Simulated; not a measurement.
**Single-point calculation, with input and output: K2PdBr6**

- system: K2PdBr6 (9 atoms in the cell)
- method: DFT r2SCAN, scalar-relativistic, plane waves, PAW, no spin polarisation

The structure derives from a Materials Project entry.

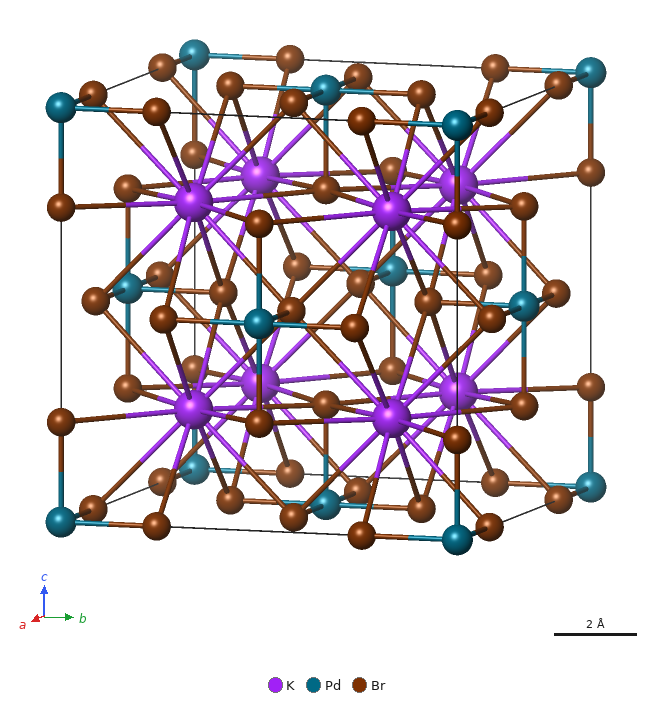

The structure as given in the input (ball-and-stick view of the cell 4 times as large as that of the calculation, set on its symmetry axes, seen slightly off an axis). An atom can appear more than once, as a periodic image.

The input
```yaml
crystal:
  lattice:
    - [0.0, 5.15656666, 5.15656666]
    - [5.15656666, 0.0, 5.15656666]
    - [5.15656666, 5.15656666, 0.0]
  atoms:
    - { symbol: K, position: [0.25, 0.25, 0.25] }
    - { symbol: K, position: [0.75, 0.75, 0.75] }
    - { symbol: Pd, position: [0.0, 0.0, 0.0] }
    - { symbol: Br, position: [0.75900825, 0.24099175, 0.24099175] }
    - { symbol: Br, position: [0.24099175, 0.75900825, 0.75900825] }
    - { symbol: Br, position: [0.24099175, 0.75900825, 0.24099175] }
    - { symbol: Br, position: [0.75900825, 0.24099175, 0.75900825] }
    - { symbol: Br, position: [0.24099175, 0.24099175, 0.75900825] }
    - { symbol: Br, position: [0.75900825, 0.75900825, 0.24099175] }
basis:
  ecutwfc: 500
  fft_grid_basis: typed
kpoints:
  mp_grid: { grid: [4, 4, 4] }
hamiltonian:
  xc: r2scan
  pseudopotentials: { kind: paw }
scf:
  occupations: { method: gaussian, width: 0.05 }
  n_extra_bands: 9
output:
  forces: true
  stress: false
  eigenvalues: true
  bader: false
  write_density: false
  volumetric_format: npy
  band_densities:
    - { e_range: [-0.89, -0.28] }
    - { e_range: [0.28, 0.89] }
    - { e_range: [0.26, 1.51] }
    - { e_range: [-2.05, -0.26] }
    - { e_range: [-3.63, -2.61] }
    - { e_range: [-5.06, -3.99] }
  dos:
    e_range: [-30, 8]
    de: 0.02
    method: { smearing: { sigma: 0.03, scheme: gaussian } }
    projected: { site_lists: { Br: [Br], K: [K], Pd: [Pd] } }
checkpoint:
  read: start.run
  write: ck
  compress: false
  write_wavefunctions: false
  write_every: 100000
```

Machine: 2 threads of Arm Neoverse N1, 98 GiB of memory available, shared host.

Launch command:
```bash
dft run input.yaml --threads 2 --pin off --max-ram 4096MiB --backend cpu --events-out ev --progress --plain --runs-dir out
```

What the program printed
```
scf.n_extra_bands = 9 over 39 filled bands (N_el = 78.0): the run solves 48 bands
Engine: dft, aarch64-unknown-linux-gnu
Pseudopotentials: kind: paw
Pseudopotential: K, paw, valence charge 9, recommended cutoff 500 eV (meta_gga), K.paw
Pseudopotential: Pd, paw, valence charge 18, recommended cutoff 500 eV (meta_gga), Pd.paw
Pseudopotential: Br, paw, valence charge 7, recommended cutoff 500 eV (meta_gga), Br.paw
Functional definition: r2SCAN
  parameter k0 = 0.174
  parameter k1 = 0.065
  parameter a1 = 4.9479
  exchange = r2scan_x(k0 = k0, k1 = k1, a1 = a1)
  correlation = r2scan_c
Crystal: 9 atoms, lattice volume = 274.228 Å³
Basis set: ecut = 500 eV, 6879 PW (Γ), exchange–correlation on 216×216×216 points (64 copies of the dense FFT grid, shifted against one another)
Bands: 48, of which v1, the nominal top of the filled ones, is band 39 counted from 1 (38 counted from 0)
Symmetry: 48 space group operations
Space group: Fm-3m (ITA 225), of the structure as read, at distance tolerance 6.5e-5 Å
k-points: 8 of 64
Non-local potential: K, projectors of the file, l = 0: 3, l = 1: 2, l = 2: 2
Non-local potential: Pd, projectors of the file, l = 0: 2, l = 1: 2, l = 2: 2, l = 3: 1
Non-local potential: Br, projectors of the file, l = 0: 2, l = 1: 2, l = 2: 2
PAW form: soft (Blöchl's): semilocal exchange-correlation on the pseudo side does not see the compensation charge
PAW frozen core: K, regenerated for the run's functional (the file was generated under x = pbe(κ = 0.804, μ = 0.2195149727645171), c = pbe(β = 0.06672455060314922))
PAW frozen core: Pd, regenerated for the run's functional (the file was generated under x = pbe(κ = 0.804, μ = 0.2195149727645171), c = pbe(β = 0.06672455060314922))
PAW frozen core: Br, regenerated for the run's functional (the file was generated under x = pbe(κ = 0.804, μ = 0.2195149727645171), c = pbe(β = 0.06672455060314922))
PAW one-centre angular grid: K, 302 points (default); XC on 160 Gauss nodes
PAW one-centre angular grid: Pd, 590 points (default); XC on 160 Gauss nodes
PAW one-centre angular grid: Br, 302 points (default); XC on 160 Gauss nodes
Initial density: read from a saved state, or passed on in memory by an earlier SCF of this step, an earlier step, the calling program or the single point that the run made first
Stability of the state it starts from, as read at its close in the unpolarized treatment: not read negative (Ritz values of 1 − χ₀K, real part plus size of imaginary part, from 0.99 to 1.2, by its mixing steps under the symmetry group of the SCF that read it)
Initial wavefunctions: pseudopotential atomic-orbital guess
Functional: x = r2scan, c = r2scan; τ floored in thin density (d = 2e-4 eV/Å³)
iter 1 solved again at ethr=4.86e-7 eV; its pass at ethr=3.10e-3 eV (dr2=3.79e-4 eV) is discarded
SCF iter   1: F=—  HF=-26837.880943 eV  |F-HF|=—  |Δ(HF+E_count)|=         —  Δρ=1.24e-6  dr2=6.13e-9  dr2_τ=6.69e-10  ethr=4.86e-7  ⟨swp⟩=3.4  Hψ=3275  notcnv=0
eigensolver tolerance schedule: the retry pair's looser diagonalisation over-reported the residual by 61793.46 of it (diagonalisation noise at an unbounded share of the residual, at the tolerance the schedule requests for it); recorded, not acted on — ethr = c·dr2/N_el stays at c = 1.0e-1
preconditioner: auto → Resta (q_TF=auto, 2.213 Å⁻¹)  ε∞=3.2  [insulator: Δε(μ)=0.586 eV  Ē_g=12.388 eV  σ=0.050 eV  W_gap=1.00  n_scr=58 (ndim 8)  ℏωp=18.2 eV  f_vac=0.026  D(μ)=0.00/eV (n_scr^D=0)  ε∞_Penn≈3.2]
SCF iter   2: F=—  HF=-26837.880863 eV  |F-HF|=—  |Δ(HF+E_count)|=   8.05e-5  Δρ=9.86e-7  dr2=2.98e-9  dr2_τ=4.41e-10  ethr=7.86e-12  ⟨swp⟩=11.5  Hψ=2218  notcnv=0
SCF iter   3: F=-26837.880863 eV  HF=-26837.880863 eV  |F-HF|=1.95e-9  |Δ(HF+E_count)|=  7.13e-10  Δρ=7.69e-7  dr2=3.00e-9  dr2_τ=1.66e-10  ethr=3.83e-12  ⟨swp⟩=2.0  Hψ=1260  notcnv=0
SCF 1 converged in 3 iterations: F = -26837.880863 eV  dr2 = 3.00e-9
  greatest PAW one-centre occupation: 1.003 electrons in one spin orbital (limit 2), on the Pd atom at site 2 (counted from 0), in its partial waves of l = 0
SCF converged after 3 iterations
Free energy (F): -26837.880863 eV
Harris-Foulkes:  -26837.880863 eV  (|F-HF|=1.95e-9)
Internal energy: -26837.880863 eV  (E = F + TS)
E sigma→0 (E₀):  -26837.880863 eV
Fermi energy:    3.128834 eV
--- Per-component energies (eV) ---
  E_band       = -791.344009
  E_kinetic    = 1820.819293
  E_local      = -6698.789562  (includes V_loc(G=0)·N_el)
  E_nonlocal   = 660.546611
  E_hartree    = 2550.144211
  E_xc         = -1930.543091
  E_vxc        = -1289.315180  (∫ρ·V_xc dr)
  E_paw        = -18967.466393  (= ΣΔE_a)
  E_vpaw       = -458.881487  (= ΣTr[D̂ρ^β])
  E_aug_tail   = 0.000107  (compensation charges beyond the density's cutoff)
  E_vtau       = 73.991721  (kinetic-family band-sum trace: ∫τ·v_τ [+ j·A + Jᵃ·Aᵃ] dr)
  E_ewald      = -4270.798420
  E_core_change = -1.793619  (= ΣΔE_core)
  E_smearing   = -0.000000  (= −TS)
  E_closure    = -0.000000  (closes the sum)
  Σ components = -26837.880863   (vs F -26837.880863, Δ=0.00e0)
--- Forces (eV/Å), atoms counted from 1 ---
  atom   1  K      0.00000000     0.00000000     0.00000000
  atom   2  K      0.00000000     0.00000000     0.00000000
  atom   3  Pd     0.00000000    -0.00000000    -0.00000000
  atom   4  Br    -0.02544268    -0.00000000     0.00000000
  atom   5  Br     0.02544268     0.00000000     0.00000000
  atom   6  Br     0.00000000    -0.02544268    -0.00000000
  atom   7  Br    -0.00000000     0.02544268    -0.00000000
  atom   8  Br    -0.00000000    -0.00000000    -0.02544268
  atom   9  Br     0.00000000    -0.00000000     0.02544268
  max |Σ_I F_I| component: 3.12e-17 eV/Å
--- Band table (eV; the first three rows and the last of 8) ---
  k-point 0: bands = ["-84.6635", "-49.5015", "-49.5015", "-49.5015", "-26.8447", "-26.8435", "-11.8440", "-11.1320", "-11.1320", "-11.1320", "-10.9859", "-10.9859", "-9.5681", "-9.5681", "-9.5681", "-9.5535", "-9.5535", "-9.5535", "-1.8046", "-1.4353", "-1.4353", "-1.0839", "-1.0839", "-1.0839", "-0.1689", "-0.1689", "-0.1689", "1.4032", "1.4032", "1.4032", "1.8805", "1.8805", "1.8805", "2.4114", "2.4114", "2.4114", "2.8358", "2.8358", "2.8358", "4.6067", "4.6067", "8.0452", "8.8132", "8.9976", "9.5568", "9.5568", "10.4211", "10.4211"]
  k-point 1: bands = ["-84.6635", "-49.5015", "-49.5015", "-49.5015", "-26.8445", "-26.8437", "-11.7863", "-11.2276", "-11.1152", "-11.1152", "-11.0117", "-11.0117", "-9.5604", "-9.5604", "-9.5494", "-9.5494", "-9.5457", "-9.5408", "-1.5767", "-1.5309", "-1.5309", "-1.0537", "-1.0292", "-1.0292", "-0.2878", "0.1313", "0.1313", "1.3151", "1.3151", "1.3235", "1.8577", "1.8577", "1.9666", "1.9903", "2.3574", "2.3574", "2.5747", "2.5747", "2.6898", "4.4191", "4.4191", "8.6096", "9.4477", "9.4774", "9.9864", "9.9864", "10.5709", "10.9907"]
  k-point 2: bands = ["-84.6635", "-49.5016", "-49.5016", "-49.5015", "-26.8441", "-26.8441", "-11.7024", "-11.3476", "-11.0756", "-11.0756", "-11.0603", "-11.0603", "-9.5507", "-9.5507", "-9.5476", "-9.5476", "-9.5280", "-9.5252", "-1.6066", "-1.6066", "-1.3431", "-0.9658", "-0.9658", "-0.9040", "-0.4733", "0.4545", "0.4545", "1.1080", "1.2926", "1.2926", "1.6424", "1.7696", "1.7696", "2.1816", "2.1816", "2.1860", "2.3729", "2.3729", "2.4587", "4.2751", "4.2751", "9.6084", "9.7874", "10.5658", "10.5834", "10.7860", "10.7860", "10.9398"]
  k-point 7: bands = ["-84.6635", "-49.5016", "-49.5016", "-49.5015", "-26.8441", "-26.8441", "-11.6602", "-11.3121", "-11.1623", "-11.1623", "-11.0372", "-11.0227", "-9.5486", "-9.5482", "-9.5392", "-9.5392", "-9.5219", "-9.5165", "-1.7943", "-1.5709", "-1.0209", "-1.0209", "-0.9808", "-0.8910", "0.2076", "0.2772", "0.2772", "1.2153", "1.2153", "1.4202", "1.4202", "1.5293", "1.7927", "1.8916", "2.1467", "2.1467", "2.1782", "2.4446", "2.4446", "3.8038", "4.3462", "10.4561", "10.6863", "10.6863", "10.7615", "11.3034", "11.3294", "11.4598"]
--- Band densities, each state counted as filled ---
  window                                       electrons  max residual (eV)  cut levels
  e_range: [-0.89, -0.28]                       7.343750             2.3e-6           0
  e_range: [0.28, 0.89]                         1.031250             3.1e-5           0
  e_range: [0.26, 1.51]                         4.000000             1.1e-4           0
  e_range: [-2.05, -0.26]                      24.000000             2.3e-6           0
  e_range: [-3.63, -2.61]                       6.000000             1.0e-6           0
  e_range: [-5.06, -3.99]                      12.000000             1.2e-6           0
```

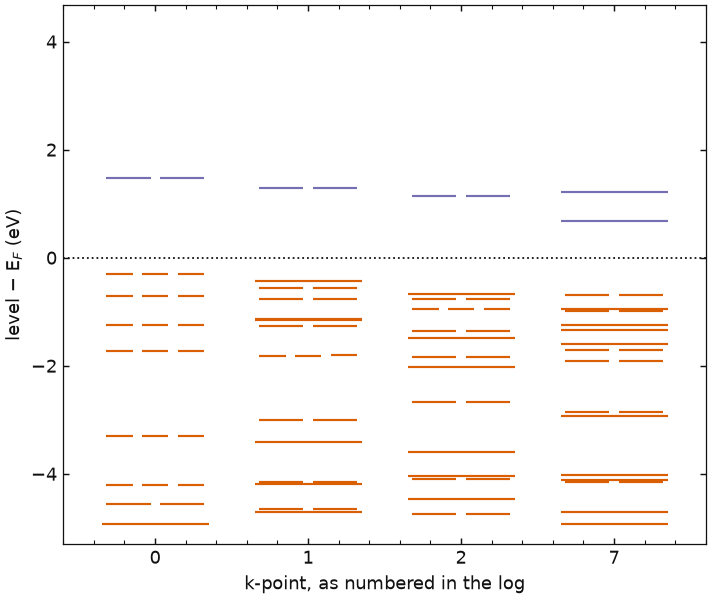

Kohn–Sham levels near the Fermi level (dotted) at the few k-points that the log prints; levels within 0.02 eV of each other stand side by side. Among these points the highest filled and lowest empty levels are 0.97 eV apart; the gap on the full mesh, 0.59 eV, has an edge at a point that isn't printed.

Key numbers

```tsv
quantity	value
outcome	converged
space group (tolerance 0.01 Å)	Fm-3m (225)
electrons treated	78
free energy	−26837.8809 eV
Fermi energy	3.129 eV
gap on the k-point mesh	0.59 eV
largest force (length of the vector)	0.025 eV/Å
wall time	16 s (CPU time 31 s)
peak memory	1.2 GiB
```
